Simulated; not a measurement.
# Br2H2O2Si: one molecule under many settings, part 2 of 2

Gaussian basis; the settings change from run to run. The steps go on from the part before.

## 7. SVWN5/def2-TZVPD

This run has atoms shaken by 0.08 Å.

Contents of in.yaml:

```yaml
crystal:
  periodic: [false, false, false]
  atoms:
    - {symbol: O, position_ang: [-0.777430, 0.207154, 1.189559]}
    - {symbol: Si, position_ang: [-0.027678, -0.060984, -0.316619]}
    - {symbol: O, position_ang: [0.954706, -1.034572, 0.011831]}
    - {symbol: Br, position_ang: [-1.387412, -1.039468, -1.741785]}
    - {symbol: Br, position_ang: [0.669581, 1.936261, -1.042047]}
    - {symbol: H, position_ang: [-1.375733, 1.155212, 1.148637]}
    - {symbol: H, position_ang: [1.683348, -0.929423, 0.719159]}
basis:
  gaussian: {orbitals: def2-TZVPD}
hamiltonian: {xc: {name: SVWN5}}
```

Run with:

```console
> dft run in.yaml --threads 4 --pin off --events-out ev --progress --plain --max-ram 10444MiB
```

The program printed:

```text
Functional definition: SVWN5
  name "SVWN5"
  cite "Dirac, Proc. Camb. Phil. Soc. 26, 376 (1930) doi:10.1017/S0305004100016108"
  cite "Slater, Phys. Rev. 81, 385 (1951) doi:10.1103/PhysRev.81.385"
  cite "Vosko, Wilk & Nusair, Can. J. Phys. 58, 1200 (1980) doi:10.1139/p80-159"
  exchange = slater_x
  correlation = vwn5_c
1585 factors; their error is unknown
mean field evaluation 1: about -151837.5879 eV, gradient 9.0e1 eV
mean field evaluation 2: about -151743.3597 eV, gradient 2.2e2 eV
mean field evaluation 4: about -151848.8539 eV, gradient 2.9e1 eV
mean field evaluation 8: about -151850.2479 eV, gradient 3.3e-1 eV
mean field evaluation 16: about -151850.2344 eV, gradient 1.8e-4 eV
mean field -151850.23444155 eV, -5580.3931879411 hartree, gradient 8.0e-5 eV, S^2 0.000000; 0 other end points of the search recorded, 0 dependent functions left out
reference -151850.23451048 eV, -5580.3931904744 hartree; 51, 51 occupied and 204, 204 virtual orbitals, 1585 factors
Total energy: -151850.23451048 eV, -5580.3931904744 hartree
```

Run time: 1.6 s. Hardware: 4 threads of Arm Neoverse V2, shared host.

## 8. B3LYP5/def2-SVP

Options: charge -1, multiplicity 2, coordinates scaled by 1.25, density fitting with cc-pVTZ-jkfit, high accuracy.

Contents of in.yaml:

```yaml
crystal:
  periodic: [false, false, false]
  atoms:
    - {symbol: O, position_ang: [-1.011450, 0.321720, 1.418636]}
    - {symbol: Si, position_ang: [-0.046303, -0.088387, -0.318108]}
    - {symbol: O, position_ang: [1.401000, -1.452214, 0.038360]}
    - {symbol: Br, position_ang: [-1.710928, -1.194267, -2.194244]}
    - {symbol: Br, position_ang: [0.994403, 2.267001, -1.333349]}
    - {symbol: H, position_ang: [-1.759323, 1.258344, 1.443966]}
    - {symbol: H, position_ang: [2.209225, -1.197197, 0.887864]}
basis:
  gaussian: {orbitals: def2-SVP, fitting: {mean_field: cc-pVTZ-jkfit}}
total_charge: -1
magnetization: {spin_polarized: true, initial_magnetization: 1}
hamiltonian: {xc: {name: B3LYP5}}
accuracy: high
output: {forces: true}
```

Same command.

The program printed:

```text
Functional definition: B3LYP5
  name "B3LYP5"
  cite "Stephens, Devlin, Chabalowski & Frisch, J. Phys. Chem. 98, 11623 (1994) doi:10.1021/j100096a001"
  cite "Becke, Phys. Rev. A 38, 3098 (1988) doi:10.1103/PhysRevA.38.3098"
  cite "Lee, Yang & Parr, Phys. Rev. B 37, 785 (1988) doi:10.1103/PhysRevB.37.785"
  cite "Vosko, Wilk & Nusair, Can. J. Phys. 58, 1200 (1980) doi:10.1139/p80-159"
  parameter a0 = 0.2
  parameter ax = 0.72
  parameter ac = 0.81
  exchange = (1 - a0 - ax)*slater_x + ax*b88_x + a0*exact_x
  correlation = (1 - ac)*vwn5_c + ac*lyp_c
753 factors; integrals over basis functions are off by at most 1.2e-1 eV
mean field evaluation 1: about -152062.2581 eV, gradient 3.1e1 eV
mean field evaluation 2: about -152035.3460 eV, gradient 8.5e1 eV
mean field evaluation 4: about -152066.4634 eV, gradient 6.0e0 eV
mean field evaluation 8: about -152066.6616 eV, gradient 2.3e-1 eV
mean field evaluation 16: about -152066.6619 eV, gradient 2.2e-4 eV
mean field -152066.66187240 eV, -5588.3467493252 hartree, gradient 5.7e-8 eV, S^2 0.755578; 0 other end points of the search recorded, 0 dependent functions left out
the calculation of the forces begins
reference -152066.66191736 eV, -5588.3467509776 hartree; 52, 51 occupied and 68, 69 virtual orbitals, 753 factors
Total energy: -152066.66191736 eV, -5588.3467509776 hartree
Atom 0 at    -1.011450     0.321720     1.418636 Å, force    -1.636928     3.128534    -1.914819 eV/Å
Atom 1 at    -0.046303    -0.088387    -0.318108 Å, force     0.483063    -0.595051     2.088579 eV/Å
Atom 2 at     1.401000    -1.452214     0.038360 Å, force     1.272517     2.853965     3.172181 eV/Å
Atom 3 at    -1.710928    -1.194267    -2.194244 Å, force     0.460925     0.219866     0.615713 eV/Å
Atom 4 at     0.994403     2.267001    -1.333349 Å, force    -0.259523    -0.673532     0.425024 eV/Å
Atom 5 at    -1.759323     1.258344     1.443966 Å, force     3.555552    -4.193483    -0.664821 eV/Å
Atom 6 at     2.209225    -1.197197     0.887864 Å, force    -3.875607    -0.740298    -3.721857 eV/Å
Dipole moment:    -0.030444     0.277108     0.165549 e Å
```

It took 4.7 s on 4 threads of Arm Neoverse V2, shared host.

Largest force 5.538 eV/Å, ⟨S²⟩ 0.756.

## 9. r2SCAN50/cc-pVTZ-DK

Contents of in.yaml:

```yaml
crystal:
  periodic: [false, false, false]
  atoms:
    - {symbol: O, position_ang: [-0.809160, 0.257376, 1.134909]}
    - {symbol: Si, position_ang: [-0.037043, -0.070709, -0.254486]}
    - {symbol: O, position_ang: [1.120800, -1.161771, 0.030688]}
    - {symbol: Br, position_ang: [-1.368742, -0.955414, -1.755395]}
    - {symbol: Br, position_ang: [0.795523, 1.813601, -1.066679]}
    - {symbol: H, position_ang: [-1.407458, 1.006675, 1.155173]}
    - {symbol: H, position_ang: [1.767380, -0.957757, 0.710291]}
basis:
  gaussian: {orbitals: cc-pVTZ-DK}
hamiltonian: {xc: {name: r2SCAN50}}
```

Launched as before.

The program printed:

```text
Functional definition: r2SCAN50
  name "r2SCAN50"
  cite "Bursch, Neugebauer, Ehlert & Grimme, J. Chem. Phys. 156, 134105 (2022) doi:10.1063/5.0086040"
  cite "Furness, Kaplan, Ning, Perdew & Sun, J. Phys. Chem. Lett. 11, 8208 (2020) doi:10.1021/acs.jpclett.0c02405"
  cite "Furness, Kaplan, Ning, Perdew & Sun, J. Phys. Chem. Lett. 11, 9248 (2020) doi:10.1021/acs.jpclett.0c03077"
  parent r2scan
  parameter a = 0.5
  parameter k0 = 0.174
  parameter k1 = 0.065
  parameter a1 = 4.9479
  exchange = (1 - a)*r2scan_x(k0 = k0, k1 = k1, a1 = a1) + a*exact_x
  correlation = r2scan_c
1736 factors; their error is unknown
mean field evaluation 1: about -153858.2383 eV, gradient 5.8e1 eV
mean field evaluation 2: about -153856.7528 eV, gradient 6.5e1 eV
mean field evaluation 4: about -153863.4158 eV, gradient 1.3e0 eV
mean field evaluation 8: about -153863.4163 eV, gradient 2.3e-2 eV
mean field evaluation 16: about -153864.6829 eV, gradient 8.5e-5 eV
mean field -153864.68291126 eV, -5654.4228037610 hartree, gradient 1.5e-5 eV, S^2 0.000000; 0 other end points of the search recorded, 0 dependent functions left out
reference -153864.68291720 eV, -5654.4228039792 hartree; 51, 51 occupied and 157, 157 virtual orbitals, 1736 factors
Total energy: -153864.68291720 eV, -5654.4228039792 hartree
Relativity: scalar
```

It took 5.5 s on 4 threads of Arm Neoverse V2, shared host; peak memory 0.7 GiB.

## 10. PBE/def2-TZVPD

Set apart from the defaults: charge +1, multiplicity 2, D3(BJ) with three-body dispersion, high accuracy, the search for lower states set to off.

in.yaml, as its differences from that of step 9:

```diff
@@ -11,3 +11,8 @@
 basis:
-  gaussian: {orbitals: cc-pVTZ-DK}
-hamiltonian: {xc: {name: r2SCAN50}}
+  gaussian: {orbitals: def2-TZVPD}
+total_charge: 1
+magnetization: {spin_polarized: true, initial_magnetization: 1}
+hamiltonian: {xc: {name: PBE}, dispersion: d3bjatm}
+accuracy: high
+scf: {lower_state_search: off}
+output: {forces: true}
```

The command is unchanged.

The program printed:

```text
Functional definition: PBE
  name "PBE"
  cite "Perdew, Burke & Ernzerhof, Phys. Rev. Lett. 77, 3865 (1996) doi:10.1103/PhysRevLett.77.3865"
  parent pbe
  parameter kappa = 0.804
  parameter beta = 0.06672455060314922
  exchange = pbe_x(kappa = kappa, mu = beta*pi^2/3)
  correlation = pbe_c(beta = beta)
these checks for a lower state are left out or cut short: stability, starts, cluster_reference, orbital_swaps, neighbouring_geometries, increment
3852 factors; integrals over basis functions are off by at most 4.3e-9 eV
mean field evaluation 1: about -152041.5604 eV, gradient 8.4e1 eV
mean field evaluation 2: about -151756.3133 eV, gradient 2.1e2 eV
mean field evaluation 4: about -152059.6565 eV, gradient 3.0e1 eV
mean field evaluation 8: about -152065.2360 eV, gradient 2.8e0 eV
mean field evaluation 16: about -152065.2961 eV, gradient 5.7e-2 eV
mean field evaluation 32: about -152065.2961 eV, gradient 1.7e-7 eV
mean field -152065.29611729 eV, -5588.2965587505 hartree, gradient 7.5e-8 eV, S^2 0.751884; 0 other end points of the search recorded, 0 dependent functions left out
the calculation of the forces begins
reference -152065.29612373 eV, -5588.2965589873 hartree; 51, 50 occupied and 204, 205 virtual orbitals, 3852 factors
Total energy: -152065.50629224 eV, -5588.3042825376 hartree
Atom 0 at    -0.809160     0.257376     1.134909 Å, force     0.189633    -0.395872    -0.027707 eV/Å
Atom 1 at    -0.037043    -0.070709    -0.254486 Å, force     0.436076    -0.485490     0.711499 eV/Å
Atom 2 at     1.120800    -1.161771     0.030688 Å, force    -0.414513    -0.081610    -0.701961 eV/Å
Atom 3 at    -1.368742    -0.955414    -1.755395 Å, force    -0.212198    -0.008382    -0.423410 eV/Å
Atom 4 at     0.795523     1.813601    -1.066679 Å, force     0.013154     0.336184    -0.420369 eV/Å
Atom 5 at    -1.407458     1.006675     1.155173 Å, force    -0.623402     0.672538     0.256332 eV/Å
Atom 6 at     1.767380    -0.957757     0.710291 Å, force     0.611250    -0.037368     0.605616 eV/Å
Dipole moment:    -0.023798     0.249084     0.284230 e Å
Checks for a lower state left out: stability, starts, cluster_reference, orbital_swaps, neighbouring_geometries, increment
```

Run time: 16 s. Hardware: 4 threads of Arm Neoverse V2, shared host; peak memory 1.3 GiB.

Largest force 0.965 eV/Å, ⟨S²⟩ 0.752.

## 11. The runs in one table

```tsv
level	charge	multiplicity	geometry	functions	energy (eV)	time
rPW86-PBE/def2-SVPD	0	1	relaxed	168	-152140.248	2.1 s
wB97M-V/def2-TZVPP	0	1	relaxed	228	-152095.521	8 s
RPBE/6-31G	0	1	shaken	93	-152065.956	0.8 s
SVWN5/def2-TZVPP	0	1	relaxed	228	-151851.737	1.2 s
B2PLYP/aug-cc-pVTZ	0	1	relaxed	306	-152080.010	18 s
SVWN5/def2-TZVPD	0	1	shaken	255	-151850.235	1.6 s
B3LYP5/def2-SVP	-1	2	scaled	120	-152066.662	4.7 s
r2SCAN50/cc-pVTZ-DK	0	1	relaxed	208	-153864.683	5.5 s
PBE/def2-TZVPD	1	2	relaxed	255	-152065.506	16 s
```

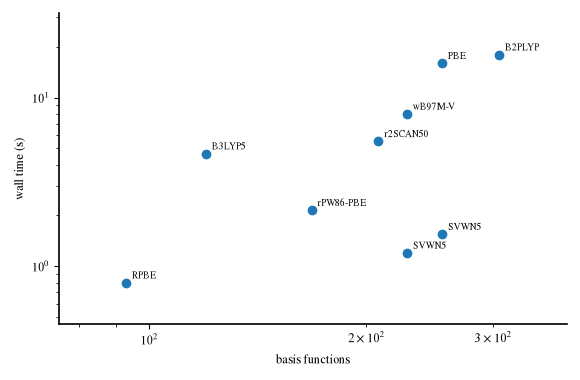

Wall time against the number of basis functions (shared host).

## 12. What came out

The summary covers parts 1 to 2.

| quantity | value |
| --- | --- |
| runs | 9 |
| quickest | RPBE/6-31G, 0.8 s |
| slowest | B2PLYP/aug-cc-pVTZ, 18 s |
| spread of total energies, same state and geometry | 2012.9 eV |
| dipole, same state and geometry | 1.83 to 1.92 D |

In words: Run time spans a factor of 23, from RPBE/6-31G to B2PLYP/aug-cc-pVTZ. The jobs differ in tasks and options as well as level. The totals spread over 2013 eV; they can't be compared across methods or bases. Some of these runs are scalar-relativistic and others not, which shifts the totals of all-electron atoms past neon by eV; core potentials, where a basis has them, take the core out of the total altogether. At the PBE0-D4/def2-TZVP geometry and in the same state, runs without warnings or point charges leave forces up to 0.64 eV/Å (SVWN5/def2-TZVPP), against 17.2 eV/Å where the atoms were moved.
